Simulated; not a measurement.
Run report: CH$_{6}$AlS (charge +1), single-point calculation

- system: CH$_{6}$AlS, charge +1, SMILES [AlH2][CH2][SH2+]
- method: RHF-CCSD(T), frozen core/def2-TZVPP

The geometry is a minimum found at another level. The geometry comes from this level: PBE0-D4/def2-TZVP.

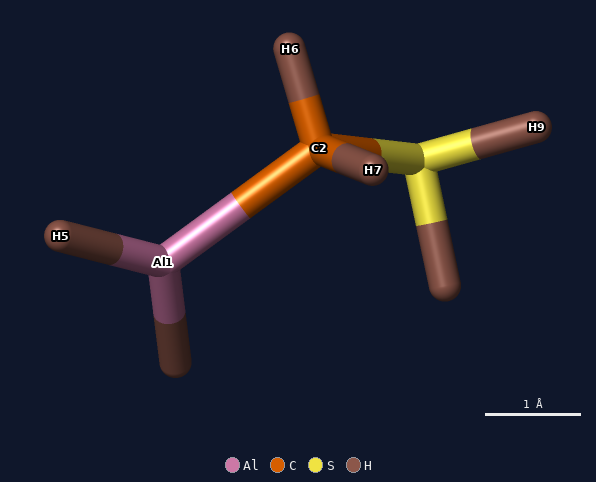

Fig. 1: The structure (stick view, seen at a tilt; atoms are numbered from 1 in the order of the input). Sticks mark near contacts.

Results in brief

```csv
quantity,value
outcome,converged
total energy,−18532.7008 eV
mean-field energy,−18519.1148 eV
CCSD correlation,−13.0968 eV
(T) correction,−0.4892 eV
T1 diagnostic,0.011
SCF solution under orbital rotations,stable
hardware,"2 threads of Arm Neoverse V2, 23 GiB of memory available, shared host"
wall time,37 s (CPU time 73 s)
peak memory,2.2 GiB
```

Input
```yaml
crystal:
  periodic: [false, false, false]
  atoms:
    - {symbol: Al, position_ang: [-0.830429, 0.725758, -1.276995]}
    - {symbol: C, position_ang: [0.617233, 0.242723, 0.065155]}
    - {symbol: S, position_ang: [0.379990, -1.358061, 0.799499]}
    - {symbol: H, position_ang: [-2.059481, -0.254127, -1.178992]}
    - {symbol: H, position_ang: [-0.517611, 1.989088, -2.143561]}
    - {symbol: H, position_ang: [1.586857, 0.181325, -0.437852]}
    - {symbol: H, position_ang: [0.675998, 1.009746, 0.841080]}
    - {symbol: H, position_ang: [-0.856666, -1.243658, 1.330728]}
    - {symbol: H, position_ang: [1.004109, -1.292793, 2.000927]}
basis:
  gaussian: {orbitals: def2-TZVPP}
total_charge: 1
correlation: {method: ccsd_t}
```

Launched with:
```bash
dft run in.yaml --threads 2 --pin off --events-out ev --progress --plain --max-ram 4352MiB
```

The program's output
```
Functional definition: HF
  name "HF"
  cite "Fock, Z. Phys. 61, 126 (1930) doi:10.1007/BF01340294"
  parent pbe
  exchange = exact_x
  correlation = 0
1128 factors; integrals over basis functions are off by at most 1.7e-3 eV
mean field evaluation 1: about -18515.2183 eV, gradient 3.6e1 eV
mean field evaluation 2: about -18515.3834 eV, gradient 3.6e1 eV
mean field evaluation 4: about -18519.0581 eV, gradient 3.2e0 eV
mean field evaluation 8: about -18519.1146 eV, gradient 1.7e-1 eV
mean field evaluation 16: about -18518.0363 eV, gradient 1.8e1 eV
mean field -18519.11479369 eV, -680.5649159611 hartree, gradient 4.2e-6 eV, S^2 0.000000; 0 other end points of the search recorded, 0 dependent functions left out
11 core orbitals not correlated: weight in the atoms' cores, before any rotation towards them, 1.000 or more for the frozen orbitals, at most 0.000 for the correlated occupied ones
reference -18519.11479369 eV, -680.5649159611 hartree; 9, 9 occupied and 179, 179 virtual orbitals, 1128 factors
second order -11.75741408 eV of doubles, -0.00000000 eV of singles
cycle   1  -12.65284041 eV  change   -9.0e-1 eV  update   7.9e-2
cycle   2  -13.05999797 eV  change   -4.1e-1 eV  update   2.5e-2
cycle   3  -13.10041117 eV  change   -4.0e-2 eV  update   8.4e-3
cycle   4  -13.09743468 eV  change    3.0e-3 eV  update   2.4e-3
cycle   5  -13.09700588 eV  change    4.3e-4 eV  update   8.5e-4
cycle   6  -13.09684649 eV  change    1.6e-4 eV  update   2.8e-4
cycle   7  -13.09682587 eV  change    2.1e-5 eV  update   1.0e-4
cycle   8  -13.09684193 eV  change   -1.6e-5 eV  update   4.1e-5
cycle   9  -13.09684485 eV  change   -2.9e-6 eV  update   1.4e-5
perturbative correction -0.48918914 eV, -0.0179773692 hartree
Total energy: -18532.70082767 eV, -681.0641935012 hartree
```
